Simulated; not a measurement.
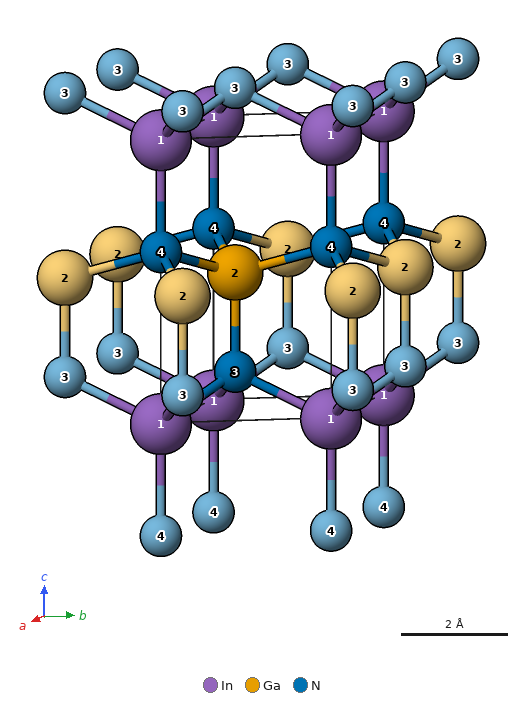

**Figure 1.** The input geometry (ball-and-stick view of the cell of the calculation, seen slightly off an axis; neighbours outside the cell are drawn fainter; atoms are numbered from 1 in the order of the input). Near neighbours in the crystal (not all of them lie inside the picture): In has 4 N at 2.07 to 2.14 Å; Ga has 4 N at 1.90 to 1.99 Å; N has 1 Ga at 1.90 Å and 3 In at 2.07 Å; N has 3 Ga at 1.99 Å and 1 In at 2.14 Å.

**InGaN$_{2}$: geometry relaxation (part 1 of 2)**

InGaN$_{2}$ (4 atoms in the cell), computed with DFT LDA, scalar-relativistic, plane waves, PAW, no spin polarisation.

The structure derives from a Materials Project entry. It belongs to a series of runs on one base structure; here: relaxed at 8 GPa. Figures and captions count atoms from 1; the log counts them from 0 in places.

Output
```
Engine: dft, x86_64-unknown-linux-gnu
Pseudopotentials: kind: paw
Pseudopotential: In, paw, valence charge 13, recommended cutoff 420 eV (normal), In.paw
Pseudopotential: Ga, paw, valence charge 13, recommended cutoff 420 eV (normal), Ga.paw
Pseudopotential: N, paw, valence charge 5, recommended cutoff 420 eV (normal), N.paw
Functional definition: SPW92
  exchange = slater_x
  correlation = pw_c
Crystal: 4 atoms, lattice volume = 51.165 Å³
Basis set: ecut = 420 eV, 1003 PW (Γ)
Bands: 22, of which v1, the nominal top of the filled ones, is band 18 counted from 1 (17 counted from 0)
Symmetry: 6 space group operations
Space group: P3m1 (ITA 156), of the structure as read, at distance tolerance 3.7e-5 Å
k-points: 131 of 1152 (time reversal used)
Non-local potential: In, projectors of the file, l = 0: 2, l = 1: 2, l = 2: 2, l = 3: 2
Non-local potential: Ga, projectors of the file, l = 0: 2, l = 1: 2, l = 2: 3, l = 3: 1
Non-local potential: N, projectors of the file, l = 0: 2, l = 1: 2, l = 2: 1
PAW form: soft (Blöchl's): semilocal exchange-correlation on the pseudo side does not see the compensation charge
PAW frozen core: In, regenerated for the run's functional, and the local potential with it (the file was generated under x = pbe(κ = 0.804, μ = 0.2195149727645171), c = pbe(β = 0.06672455060314922))
PAW frozen core: Ga, regenerated for the run's functional, and the local potential with it (the file was generated under x = pbe(κ = 0.804, μ = 0.2195149727645171), c = pbe(β = 0.06672455060314922))
PAW frozen core: N, regenerated for the run's functional, and the local potential with it (the file was generated under x = pbe(κ = 0.804, μ = 0.2195149727645171), c = pbe(β = 0.06672455060314922))
PAW one-centre angular grid: In, 590 points (default); XC on 64 Gauss nodes
PAW one-centre angular grid: Ga, 590 points (default); XC on 64 Gauss nodes
PAW one-centre angular grid: N, 110 points (default); XC on 64 Gauss nodes
Initial density: superposition of atomic densities (neutral atoms: chi_scale 0, normalization atom), corrected by the library's trained network
Initial wavefunctions: pseudopotential atomic-orbital guess
Functional: x = slater, c = lda
SCF iter   1: F=—  HF=-9912.855975 eV  |F-HF|=—  |Δ(HF+E_count)|=         —  Δρ=1.51e-2  dr2=1.17e-1  ethr=1.77e-3  ⟨swp⟩=5.0  Hψ=10555  notcnv=0  defer=251
preconditioner: auto → Resta (q_TF=auto, 2.573 Å⁻¹)  ε∞=4.9  [insulator: Δε(μ)=0.399 eV  Ē_g=15.714 eV  n_scr=22 (ndim 8)  ℏωp=31.1 eV  f_vac=0.007  ε∞_Penn≈4.9]
SCF iter   2: F=—  HF=-9912.823875 eV  |F-HF|=—  |Δ(HF+E_count)|=   3.21e-2  Δρ=4.24e-3  dr2=5.16e-3  ethr=3.25e-4  ⟨swp⟩=2.4  Hψ=5402  notcnv=0  defer=259
SCF iter   3: F=—  HF=-9912.822222 eV  |F-HF|=—  |Δ(HF+E_count)|=   1.65e-3  Δρ=1.69e-3  dr2=9.40e-4  ethr=1.43e-5  ⟨swp⟩=2.0  Hψ=4598  notcnv=0  defer=262
SCF iter   4: F=—  HF=-9912.821921 eV  |F-HF|=—  |Δ(HF+E_count)|=   3.01e-4  Δρ=4.50e-4  dr2=8.99e-5  ethr=2.61e-6  ⟨swp⟩=2.9  Hψ=5341  notcnv=0  defer=262
SCF iter   5: F=—  HF=-9912.821903 eV  |F-HF|=—  |Δ(HF+E_count)|=   1.78e-5  Δρ=1.78e-4  dr2=1.50e-5  ethr=2.50e-7  ⟨swp⟩=2.0  Hψ=4993  notcnv=0  defer=4
SCF iter   6: F=—  HF=-9912.821900 eV  |F-HF|=—  |Δ(HF+E_count)|=   3.16e-6  Δρ=5.23e-5  dr2=1.37e-6  ethr=4.16e-8  ⟨swp⟩=2.0  Hψ=4978  notcnv=0  defer=2
SCF iter   7: F=—  HF=-9912.821900 eV  |F-HF|=—  |Δ(HF+E_count)|=   1.49e-7  Δρ=1.73e-5  dr2=1.58e-7  ethr=3.81e-9  ⟨swp⟩=2.9  Hψ=5710  notcnv=0  defer=2
SCF iter   8: F=-9912.821900 eV  HF=-9912.821900 eV  |F-HF|=7.42e-9  |Δ(HF+E_count)|=   6.77e-8  Δρ=5.74e-6  dr2=1.74e-8  ethr=2.78e-10  ⟨swp⟩=10.1  Hψ=22064  notcnv=0
SCF 1 converged in 8 iterations: F = -9912.821900 eV  dr2 = 1.74e-8
  Residual-converged pass: ⟨swp⟩=1.0  Hψ=3407  notcnv=0  max |occ|·‖R‖ = 7.0e-9 eV (tolerance 1.0e-8 eV)  dr2=1.74e-8  dr2_onsite=4.17e-9  max |Δocc| = 0.0e0
  greatest PAW one-centre occupation: 0.996 electrons in one spin orbital (limit 2), on the Ga atom at site 1 (counted from 0), in its partial waves of l = 2
relax step   1: F+E_penalty+E_count = -9912.82189962 eV  Δ(F+E_penalty+E_count) = +0.000e0 eV  max|allowed force component| = 1.130e-4 eV/Å  Δτ_max = 0.0000 Å  P = +2.999 GPa  Ω = 51.165 Å³  (8 SCF iters, dr2 threshold 1.00e-7 eV, accepted)
Crystal: 4 atoms, lattice volume = 50.005 Å³
Basis set: ecut = 420 eV, 991 PW (Γ)
Initial density: handed on by an earlier stage of this run
Initial wavefunctions: those handed on with the density
iter 1 solved again at ethr=3.29e-5 eV; its pass at ethr=3.10e-3 eV (dr2=1.18e-2 eV) is discarded
SCF iter   1: F=—  HF=-9912.791136 eV  |F-HF|=—  |Δ(HF+E_count)|=         —  Δρ=4.52e-3  dr2=1.17e-2  ethr=3.29e-5  ⟨swp⟩=1.8  Hψ=13722  notcnv=0  defer=241
preconditioner: auto → Resta (q_TF=auto, 2.583 Å⁻¹)  ε∞=4.9  [insulator: Δε(μ)=0.650 eV  Ē_g=15.910 eV  n_scr=22 (ndim 8)  ℏωp=31.5 eV  f_vac=0.002  ε∞_Penn≈4.9]
SCF iter   2: F=—  HF=-9912.787971 eV  |F-HF|=—  |Δ(HF+E_count)|=   3.16e-3  Δρ=8.98e-4  dr2=3.50e-4  ethr=3.24e-5  ⟨swp⟩=2.0  Hψ=3923  notcnv=0  defer=262
SCF iter   3: F=—  HF=-9912.787910 eV  |F-HF|=—  |Δ(HF+E_count)|=   6.15e-5  Δρ=5.09e-4  dr2=1.24e-4  ethr=9.71e-7  ⟨swp⟩=1.2  Hψ=3047  notcnv=0  defer=157
SCF iter   4: F=—  HF=-9912.787891 eV  |F-HF|=—  |Δ(HF+E_count)|=   1.84e-5  Δρ=1.17e-4  dr2=6.81e-6  ethr=3.43e-7  ⟨swp⟩=2.1  Hψ=5219  notcnv=0  defer=259
SCF iter   5: F=—  HF=-9912.787888 eV  |F-HF|=—  |Δ(HF+E_count)|=   3.65e-6  Δρ=4.92e-5  dr2=1.02e-6  ethr=1.89e-8  ⟨swp⟩=2.0  Hψ=5061  notcnv=0  defer=259
SCF iter   6: F=-9912.787887 eV  HF=-9912.787887 eV  |F-HF|=1.49e-8  |Δ(HF+E_count)|=   2.06e-7  Δρ=1.83e-5  dr2=1.56e-7  ethr=1.11e-9  ⟨swp⟩=11.1  Hψ=26829  notcnv=0
SCF 2 converged in 6 iterations: F = -9912.787887 eV  dr2 = 1.56e-7
  Residual-converged pass: ⟨swp⟩=1.1  Hψ=3420  notcnv=0  max |occ|·‖R‖ = 7.0e-9 eV (tolerance 1.0e-8 eV)  dr2=1.56e-7  dr2_onsite=1.59e-8  max |Δocc| = 0.0e0
relax step   2: F+E_penalty+E_count = -9912.78788742 eV  Δ(F+E_penalty+E_count) = +3.401e-2 eV  max|allowed force component| = 1.305e-1 eV/Å  Δτ_max = 0.0036 Å  P = +7.485 GPa  Ω = 50.005 Å³  energy of the carried Pulay correction = +4.084e-3 eV  (6 SCF iters, dr2 threshold 4.00e-7 eV, accepted)
Crystal: 4 atoms, lattice volume = 49.864 Å³
iter 1 solved again at ethr=4.92e-7 eV; its pass at ethr=3.10e-3 eV (dr2=1.77e-4 eV) is discarded
SCF iter   1: F=—  HF=-9912.782372 eV  |F-HF|=—  |Δ(HF+E_count)|=         —  Δρ=6.13e-4  dr2=1.90e-4  ethr=4.92e-7  ⟨swp⟩=2.0  Hψ=13612  notcnv=0  defer=262
preconditioner: auto → Resta (q_TF=auto, 2.584 Å⁻¹)  ε∞=4.9  [insulator: Δε(μ)=0.611 eV  Ē_g=15.923 eV  n_scr=22 (ndim 8)  ℏωp=31.6 eV  f_vac=0.003  ε∞_Penn≈4.9]
SCF iter   2: F=—  HF=-9912.782323 eV  |F-HF|=—  |Δ(HF+E_count)|=   4.94e-5  Δρ=2.39e-4  dr2=1.92e-5  ethr=4.92e-7  ⟨swp⟩=2.0  Hψ=3646  notcnv=0  defer=262
SCF iter   3: F=—  HF=-9912.782317 eV  |F-HF|=—  |Δ(HF+E_count)|=   5.29e-6  Δρ=9.49e-5  dr2=3.63e-6  ethr=5.34e-8  ⟨swp⟩=2.4  Hψ=4678  notcnv=0  defer=262
SCF iter   4: F=-9912.782317 eV  HF=-9912.782317 eV  |F-HF|=1.43e-7  |Δ(HF+E_count)|=   7.26e-7  Δρ=2.11e-5  dr2=2.25e-7  ethr=1.11e-9  ⟨swp⟩=10.7  Hψ=24762  notcnv=0
SCF 3 converged in 4 iterations: F = -9912.782317 eV  dr2 = 2.25e-7
relax step   3: F+E_penalty+E_count = -9912.78231661 eV  Δ(F+E_penalty+E_count) = +5.571e-3 eV  max|allowed force component| = 3.368e-2 eV/Å  Δτ_max = 0.0052 Å  P = +7.996 GPa  Ω = 49.864 Å³  energy of the carried Pulay correction = +4.592e-3 eV  (4 SCF iters, dr2 threshold 4.00e-7 eV, accepted)
Crystal: 4 atoms, lattice volume = 49.858 Å³
iter 1 solved again at ethr=1.01e-8 eV; its pass at ethr=3.10e-3 eV (dr2=3.62e-6 eV) is discarded
SCF iter   1: F=—  HF=-9912.782083 eV  |F-HF|=—  |Δ(HF+E_count)|=         —  Δρ=1.04e-4  dr2=3.76e-6  ethr=1.01e-8  ⟨swp⟩=2.3  Hψ=12700  notcnv=0  defer=7
preconditioner: auto → Resta (q_TF=auto, 2.584 Å⁻¹)  ε∞=4.9  [insulator: Δε(μ)=0.604 eV  Ē_g=15.922 eV  n_scr=22 (ndim 8)  ℏωp=31.6 eV  f_vac=0.004  ε∞_Penn≈4.9]
SCF iter   2: F=—  HF=-9912.782082 eV  |F-HF|=—  |Δ(HF+E_count)|=   9.41e-7  Δρ=5.07e-5  dr2=9.96e-7  ethr=1.01e-8  ⟨swp⟩=2.6  Hψ=4493  notcnv=0  defer=7
SCF iter   3: F=—  HF=-9912.782082 eV  |F-HF|=—  |Δ(HF+E_count)|=   2.43e-7  Δρ=1.95e-5  dr2=1.77e-7  ethr=2.77e-9  ⟨swp⟩=2.0  Hψ=3691  notcnv=0  defer=7
SCF iter   4: F=-9912.782082 eV  HF=-9912.782082 eV  |F-HF|=8.61e-9  |Δ(HF+E_count)|=   3.85e-8  Δρ=5.27e-6  dr2=1.98e-8  ethr=1.97e-10  ⟨swp⟩=10.2  Hψ=21416  notcnv=0
SCF 4 converged in 4 iterations: F = -9912.782082 eV  dr2 = 1.98e-8
relax step   4: F+E_penalty+E_count = -9912.78208155 eV  Δ(F+E_penalty+E_count) = +2.351e-4 eV  max|allowed force component| = 5.920e-3 eV/Å  Δτ_max = 0.0013 Å  P = +8.001 GPa  Ω = 49.858 Å³  energy of the carried Pulay correction = +4.613e-3 eV  (4 SCF iters, dr2 threshold 7.09e-8 eV, accepted)
iter 1 solved again at ethr=5.09e-10 eV; its pass at ethr=3.10e-3 eV (dr2=1.83e-7 eV) is discarded
SCF iter   1: F=—  HF=-9912.782091 eV  |F-HF|=—  |Δ(HF+E_count)|=         —  Δρ=2.75e-5  dr2=1.79e-7  ethr=5.09e-10  ⟨swp⟩=2.0  Hψ=13354  notcnv=0
preconditioner: auto → Resta (q_TF=auto, 2.584 Å⁻¹)  ε∞=4.9  [insulator: Δε(μ)=0.604 eV  Ē_g=15.923 eV  n_scr=22 (ndim 8)  ℏωp=31.6 eV  f_vac=0.004  ε∞_Penn≈4.9]
SCF iter   2: F=—  HF=-9912.782091 eV  |F-HF|=—  |Δ(HF+E_count)|=   4.62e-8  Δρ=1.41e-5  dr2=5.35e-8  ethr=4.96e-10  ⟨swp⟩=2.0  Hψ=4991  notcnv=0
SCF iter   3: F=—  HF=-9912.782091 eV  |F-HF|=—  |Δ(HF+E_count)|=   1.20e-8  Δρ=3.75e-6  dr2=6.90e-9  ethr=1.49e-10  ⟨swp⟩=2.0  Hψ=4964  notcnv=0
SCF iter   4: F=-9912.782091 eV  HF=-9912.782091 eV  |F-HF|=4.58e-10  |Δ(HF+E_count)|=   2.48e-9  Δρ=1.28e-6  dr2=8.96e-10  ethr=6.09e-12  ⟨swp⟩=8.0  Hψ=18562  notcnv=0
SCF 5 converged in 4 iterations: F = -9912.782091 eV  dr2 = 8.96e-10
relax step   5: F+E_penalty+E_count = -9912.78209065 eV  Δ(F+E_penalty+E_count) = -9.097e-6 eV  max|allowed force component| = 2.461e-3 eV/Å  Δτ_max = 0.0002 Å  P = +8.000 GPa  Ω = 49.858 Å³  energy of the carried Pulay correction = +4.612e-3 eV  (4 SCF iters, dr2 threshold 2.19e-9 eV, accepted)
iter 1 solved again at ethr=1.33e-10 eV; its pass at ethr=3.10e-3 eV (dr2=4.80e-8 eV) is discarded
SCF iter   1: F=—  HF=-9912.782089 eV  |F-HF|=—  |Δ(HF+E_count)|=         —  Δρ=1.27e-5  dr2=4.95e-8  ethr=1.33e-10  ⟨swp⟩=2.0  Hψ=12208  notcnv=0
SCF iter   2: F=—  HF=-9912.782089 eV  |F-HF|=—  |Δ(HF+E_count)|=   1.49e-8  Δρ=6.09e-6  dr2=1.21e-8  ethr=1.33e-10  ⟨swp⟩=2.4  Hψ=5197  notcnv=0
SCF iter   3: F=—  HF=-9912.782089 eV  |F-HF|=—  |Δ(HF+E_count)|=   3.29e-9  Δρ=1.98e-6  dr2=2.04e-9  ethr=3.36e-11  ⟨swp⟩=2.6  Hψ=4959  notcnv=0
SCF iter   4: F=-9912.782089 eV  HF=-9912.782089 eV  |F-HF|=1.13e-10  |Δ(HF+E_count)|=  4.02e-10  Δρ=6.24e-7  dr2=2.12e-10  ethr=1.05e-12  ⟨swp⟩=6.0  Hψ=18408  notcnv=0
SCF 6 converged in 4 iterations: F = -9912.782089 eV  dr2 = 2.12e-10
relax step   6: F+E_penalty+E_count = -9912.78208936 eV  Δ(F+E_penalty+E_count) = +1.291e-6 eV  max|allowed force component| = 1.429e-4 eV/Å  Δτ_max = 0.0001 Å  P = +8.000 GPa  Ω = 49.858 Å³  energy of the carried Pulay correction = +4.613e-3 eV  (4 SCF iters, dr2 threshold 3.79e-10 eV, accepted)
Initial wavefunctions: pseudopotential atomic-orbital guess (no wavefunctions were taken with the density)
iter 1 solved again at ethr=2.26e-8 eV; its pass at ethr=3.10e-3 eV (dr2=8.15e-6 eV) is discarded
SCF iter   1: F=—  HF=-9912.777927 eV  |F-HF|=—  |Δ(HF+E_count)|=         —  Δρ=1.58e-4  dr2=2.00e-6  ethr=2.26e-8  ⟨swp⟩=3.3  Hψ=19155  notcnv=0  defer=261
preconditioner: auto → Resta (q_TF=auto, 2.584 Å⁻¹)  ε∞=4.9  [insulator: Δε(μ)=0.603 eV  Ē_g=15.923 eV  n_scr=22 (ndim 8)  ℏωp=31.6 eV  f_vac=0.004  ε∞_Penn≈4.9]
SCF iter   2: F=—  HF=-9912.777930 eV  |F-HF|=—  |Δ(HF+E_count)|=   2.95e-6  Δρ=7.93e-5  dr2=5.31e-7  ethr=5.55e-9  ⟨swp⟩=3.0  Hψ=5154  notcnv=0  defer=41
SCF iter   3: F=—  HF=-9912.777930 eV  |F-HF|=—  |Δ(HF+E_count)|=   1.81e-7  Δρ=2.55e-5  dr2=4.25e-8  ethr=1.47e-9  ⟨swp⟩=2.9  Hψ=5305  notcnv=0  defer=41
SCF iter   4: F=—  HF=-9912.777930 eV  |F-HF|=—  |Δ(HF+E_count)|=   1.11e-8  Δρ=3.26e-6  dr2=3.94e-9  ethr=1.18e-10  ⟨swp⟩=2.0  Hψ=5160  notcnv=0  defer=41
SCF iter   5: F=—  HF=-9912.777930 eV  |F-HF|=—  |Δ(HF+E_count)|=   2.70e-9  Δρ=6.55e-7  dr2=1.62e-10  ethr=1.10e-11  ⟨swp⟩=2.0  Hψ=5194  notcnv=0  defer=41
SCF iter   6: F=—  HF=-9912.777930 eV  |F-HF|=—  |Δ(HF+E_count)|=  1.75e-10  Δρ=2.71e-7  dr2=1.91e-11  ethr=1.00e-12  ⟨swp⟩=2.0  Hψ=4522  notcnv=0  defer=41
SCF iter   7: F=—  HF=-9912.777930 eV  |F-HF|=—  |Δ(HF+E_count)|=  3.64e-12  Δρ=1.63e-7  dr2=1.38e-11  ethr=1.00e-12  ⟨swp⟩=8.3  Hψ=16537  notcnv=0
SCF iter   8: F=-9912.777930 eV  HF=-9912.777930 eV  |F-HF|=0.00e0  |Δ(HF+E_count)|=  3.64e-12  Δρ=2.61e-8  dr2=3.11e-13  ethr=1.00e-12  ⟨swp⟩=4.9  Hψ=12723  notcnv=0
SCF 7 converged in 8 iterations: F = -9912.777930 eV  dr2 = 3.11e-13
relax step   7: F+E_penalty+E_count = -9912.77793018 eV  Δ(F+E_penalty+E_count) = +4.159e-3 eV  max|allowed force component| = 3.756e-4 eV/Å  Δτ_max = 0.0000 Å  P = +7.891 GPa  Ω = 49.858 Å³  stress off target by 1.12e-1 GPa  SCF on the basis re-selected at this cell (its energy is not comparable with the rows above)  (8 SCF iters)
basis re-selected at this cell: Δ(F+E_penalty+E_count) = +4.159e-3 eV, ΔP = -0.109 GPa vs the last step (what re-selecting the basis moved, of the pressure what is left beyond the Pulay correction that the steps carried, after the strain that the cell walked since its last selection, with what the two solves' SCF thresholds leave and, on support functions, any second-order correction that the steps lacked; it is no measure of the basis error at this ecutwfc). This SCF's stress stands 1.12e-1 GPa from its target on what of the cell is left free (relax.cell.stress_tol is 2.00e-2 GPa) and its largest allowed force component is 3.76e-4 eV/Å (relax.f_tol is 1.00e-3 eV/Å): not within both, so this SCF does not close the relaxation
Crystal: 4 atoms, lattice volume = 49.831 Å³
iter 1 solved again at ethr=1.68e-8 eV; its pass at ethr=3.10e-3 eV (dr2=6.04e-6 eV) is discarded
SCF iter   1: F=—  HF=-9912.776696 eV  |F-HF|=—  |Δ(HF+E_count)|=         —  Δρ=1.06e-4  dr2=6.35e-6  ethr=1.68e-8  ⟨swp⟩=2.1  Hψ=12632  notcnv=0
preconditioner: auto → Resta (q_TF=auto, 2.584 Å⁻¹)  ε∞=4.9  [insulator: Δε(μ)=0.606 eV  Ē_g=15.926 eV  n_scr=22 (ndim 8)  ℏωp=31.6 eV  f_vac=0.004  ε∞_Penn≈4.9]
SCF iter   2: F=—  HF=-9912.776694 eV  |F-HF|=—  |Δ(HF+E_count)|=   1.72e-6  Δρ=2.21e-5  dr2=1.91e-7  ethr=1.68e-8  ⟨swp⟩=2.0  Hψ=3673  notcnv=0
SCF iter   3: F=—  HF=-9912.776694 eV  |F-HF|=—  |Δ(HF+E_count)|=   3.46e-8  Δρ=1.23e-5  dr2=6.61e-8  ethr=8.72e-11  ⟨swp⟩=9.1  Hψ=20731  notcnv=0
SCF iter   4: F=-9912.776694 eV  HF=-9912.776694 eV  |F-HF|=1.96e-9  |Δ(HF+E_count)|=   1.15e-8  Δρ=2.05e-6  dr2=2.40e-9  ethr=8.72e-11  ⟨swp⟩=7.0  Hψ=16043  notcnv=0
SCF 8 converged in 4 iterations: F = -9912.776694 eV  dr2 = 2.40e-9
relax step   8: F+E_penalty+E_count = -9912.77669414 eV  Δ(F+E_penalty+E_count) = +1.236e-3 eV  max|allowed force component| = 1.538e-4 eV/Å  Δτ_max = 0.0001 Å  P = +8.000 GPa  Ω = 49.831 Å³  energy of the carried Pulay correction = +9.639e-5 eV  (4 SCF iters, dr2 threshold 3.14e-8 eV, accepted)
iter 1 solved again at ethr=1.95e-8 eV; its pass at ethr=3.10e-3 eV (dr2=7.02e-6 eV) is discarded
SCF iter   1: F=—  HF=-9912.776570 eV  |F-HF|=—  |Δ(HF+E_count)|=         —  Δρ=5.04e-6  dr2=4.20e-9  ethr=1.95e-8  ⟨swp⟩=3.6  Hψ=19233  notcnv=0  defer=262
preconditioner: auto → Resta (q_TF=auto, 2.584 Å⁻¹)  ε∞=4.9  [insulator: Δε(μ)=0.605 eV  Ē_g=15.926 eV  n_scr=22 (ndim 8)  ℏωp=31.6 eV  f_vac=0.004  ε∞_Penn≈4.9]
SCF iter   2: F=—  HF=-9912.776567 eV  |F-HF|=—  |Δ(HF+E_count)|=   3.10e-6  Δρ=2.55e-6  dr2=1.52e-9  ethr=1.17e-11  ⟨swp⟩=3.0  Hψ=5758  notcnv=0  defer=42
SCF iter   3: F=—  HF=-9912.776567 eV  |F-HF|=—  |Δ(HF+E_count)|=  1.33e-10  Δρ=1.31e-6  dr2=4.54e-10  ethr=4.22e-12  ⟨swp⟩=2.1  Hψ=5061  notcnv=0  defer=42
SCF iter   4: F=—  HF=-9912.776567 eV  |F-HF|=—  |Δ(HF+E_count)|=  8.37e-11  Δρ=2.62e-7  dr2=2.95e-11  ethr=1.26e-12  ⟨swp⟩=2.4  Hψ=5189  notcnv=0  defer=41
SCF iter   5: F=—  HF=-9912.776567 eV  |F-HF|=—  |Δ(HF+E_count)|=  1.82e-12  Δρ=1.17e-7  dr2=7.53e-12  ethr=1.00e-12  ⟨swp⟩=8.3  Hψ=16763  notcnv=0
SCF iter   6: F=-9912.776567 eV  HF=-9912.776567 eV  |F-HF|=1.82e-12  |Δ(HF+E_count)|=  1.82e-12  Δρ=4.20e-8  dr2=7.94e-13  ethr=1.00e-12  ⟨swp⟩=5.0  Hψ=11167  notcnv=0
SCF 9 converged in 6 iterations: F = -9912.776567 eV  dr2 = 7.94e-13
relax step   9: F+E_penalty+E_count = -9912.77656671 eV  Δ(F+E_penalty+E_count) = +1.274e-4 eV  max|allowed force component| = 1.706e-4 eV/Å  Δτ_max = 0.0000 Å  P = +7.999 GPa  Ω = 49.831 Å³  stress off target by 1.84e-3 GPa  SCF on the basis re-selected at this cell (its energy is not comparable with the rows above)  (6 SCF iters)
```

Time and hardware: the LDA cell relaxation behind this (4 atoms in its input) took 38 s on one thread of AMD EPYC 9R45 (Zen 5), with a peak memory of 0.49 GiB. Command: `dft run input.yaml --threads 1 --pin off --max-ram 3072MiB --backend cpu --events-out ev --progress --plain --runs-dir out`. The host was shared, and the program was a development build.
